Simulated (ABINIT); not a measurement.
# Electron bands of Sr₃SbN

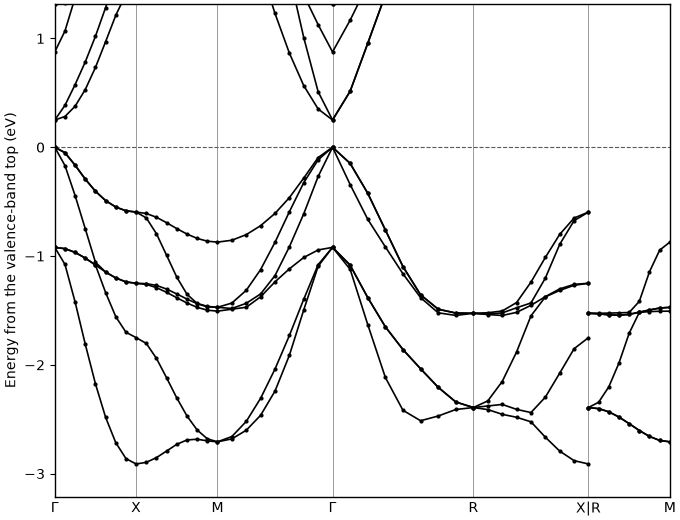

Sr₃SbN, cubic, space group Pm3̄m (No. 221), with a = 5.195 Å. The plot shows bands taken from an LDA calculation by ABINIT (a plane-wave cutoff of 1088 eV). Dots are the computed points. Zero is the top of the valence band.

Both band edges lie at Γ on this path. The gap is 0.25 eV and direct on this path, to within 0.01 eV. The uppermost set of filled bands, six in number, spans 2.9 eV on these lines. The run leaves out spin–orbit coupling, which for Sb splits and shifts bands noticeably. The run says nothing on whether this crystal structure is the stable one.

Measured cost of this study's runs, whether or not they are used above (ABINIT, LDA, Sr3SbN, 5 atoms, cutoff 40 Ha), all on 8 MPI ranks of Arm Neoverse N1, shared host:

| run | k-mesh | wall time |
| --- | --- | --- |
| SCF | 4×4×4 | 1.8 min |
| bands | – | 2.4 min |

Each time is that of one step. Some steps read the files of earlier runs, which need not all be listed here.
